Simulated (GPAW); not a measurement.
Consider SiS2 (I-42d).

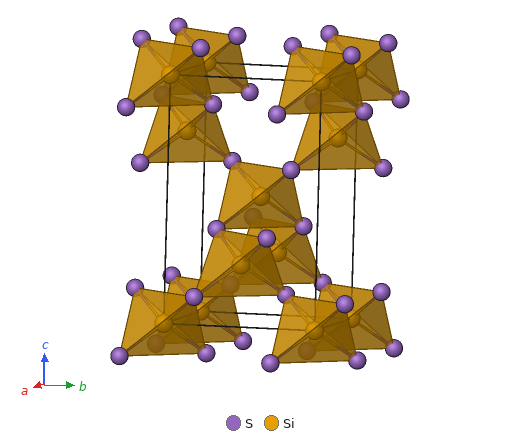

The structure (sulfur purple, silicon orange). Some periodic images of atoms are drawn too.

```cif
data_structure
_symmetry_space_group_name_H-M 'P 1'
_symmetry_Int_Tables_number 1
_cell_length_a 5.8042
_cell_length_b 5.8042
_cell_length_c 5.8042
_cell_angle_alpha 124.333
_cell_angle_beta 124.333
_cell_angle_gamma 82.645
_cell_volume 128.05
loop_
_atom_site_label
_atom_site_type_symbol
_atom_site_fract_x
_atom_site_fract_y
_atom_site_fract_z
_atom_site_occupancy
S1 S 0.10220 0.62500 0.97720 1
S2 S 0.87500 0.89780 0.52280 1
S3 S 0.64780 0.12500 0.02280 1
S4 S 0.37500 0.35220 0.47720 1
Si5 Si 0.75000 0.25000 0.50000 1
Si6 Si 0.00000 0.00000 0.00000 1
```

Absorber: atom 5, with 4 S at 2.13 Å (distorted tetrahedral, site symmetry -4). Method: GPAW, LDA, full core hole (charged cell), 6-atom cell with 5.4 Å between holes, 5×5×5 k points, dipole transitions, Gaussian full width 0.9 eV up to 4 eV, rising linearly to 3.5 eV at 25 eV.

Predict the near-edge structure at the Si K edge.

Main maxima up to 24 eV above the zero (height): 1.7 eV (4.09) and 12.4 eV (0.82). A K edge sees empty p states on the absorber. The total-energy difference plus the lowest empty eigenvalue puts the zero at 1845.88 eV. One term is added: -14.86 eV, since the hole is spin-paired here and a spin-polarised one costs that much less in the free atom (computed apart). The photon energy is then 1831.02 eV. The tabulated edge of the element is 1839 eV. The functional and the charged cell's background leave an error in such absolute values: in the free atom LDA prices this hole 7.8 eV below PBE (computed apart), and PBE is itself good to a few eV.

The Si K spectrum (energy from the lowest empty level; intensity scaled to a mean of 1 over the first 20 eV; polarised curves are means over the symmetry-equivalent atoms):

| E (eV) | isotropic | ε ⊥ c | ε ∥ c |
| --- | --- | --- | --- |
| -2.0 | 0.00 | 0.00 | 0.00 |
| -0.5 | 0.02 | 0.02 | 0.02 |
| 1.0 | 2.24 | 2.06 | 2.58 |
| 2.5 | 1.84 | 1.83 | 1.87 |
| 4.0 | 1.09 | 1.12 | 1.01 |
| 5.5 | 0.59 | 0.73 | 0.31 |
| 7.0 | 0.59 | 0.69 | 0.39 |
| 8.5 | 0.78 | 0.83 | 0.67 |
| 10.0 | 0.82 | 0.81 | 0.83 |
| 11.5 | 0.82 | 0.77 | 0.93 |
| 13.0 | 0.81 | 0.71 | 1.03 |
| 14.5 | 0.74 | 0.74 | 0.74 |
| 16.0 | 0.74 | 0.82 | 0.59 |
| 17.5 | 0.73 | 0.76 | 0.68 |
| 19.0 | 0.74 | 0.71 | 0.79 |
| 20.5 | 0.76 | 0.76 | 0.78 |
| 22.0 | 0.73 | 0.76 | 0.68 |
| 23.5 | 0.66 | 0.72 | 0.55 |
| 25.0 | 0.63 | 0.69 | 0.51 |
| 26.5 | 0.60 | 0.64 | 0.52 |
| 28.0 | 0.56 | 0.56 | 0.55 |
| 29.5 | 0.54 | 0.51 | 0.61 |

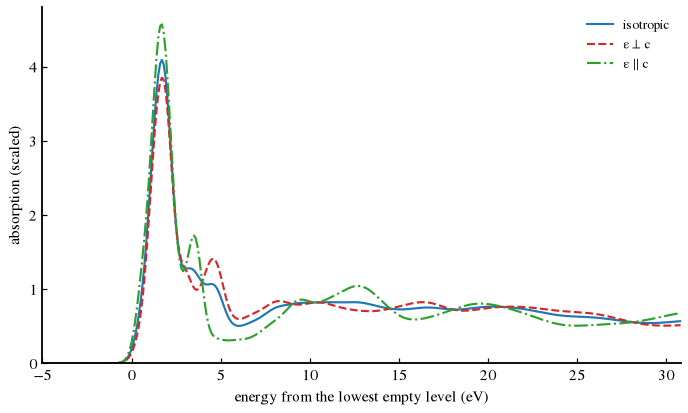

The Si K edge.

The holes are only 5.4 Å apart, so the shape is probably not converged with cell size; no larger cell was run here. The mesh is coarse (0.29 Å⁻¹ between points), so small maxima may be mesh ripples. Lifetime broadening is put in by hand, and intensities beyond about 20 eV depend on it and on the partial waves; weight that the partial waves miss at high energy is lost. The structure is a published determination, not relaxed.

What the underlying runs cost (GPAW, LDA, SiS2, 6 atoms, cutoff 430 eV), all on 2 MPI ranks of Arm Neoverse V1, shared host:

| run | k-mesh | spectrum's k-mesh | empty bands | core hole | wall time |
| --- | --- | --- | --- | --- | --- |
| SCF | 7×7×7 | – | – | – | 33 s |
| core-level spectrum | 4×4×4 | 5×5×5 | 79 | FCH | 73 s |

[Banner, clock and machine lines of the logs are left out without a mark of their own.]

[Logs are printed without paths, hosts, clocks, repeated set-up lines and the standing remarks that a program may print on its own settings, such as how far it seeks lower states.]

[Hosts, paths, dates, database ids (printed as entryN), source tags and the programs' standing remarks are cut or masked in the printed files.]

[Lists of maxima count a maximum above −3 eV only where it reaches 4 % of the highest in the window and stands out from its surroundings by 2 % of it (1.5 % where it reaches 55 %); shoulders and weaker maxima are passed over, and of the rest the first, up to two pre-edge ones and the few strongest are named.]
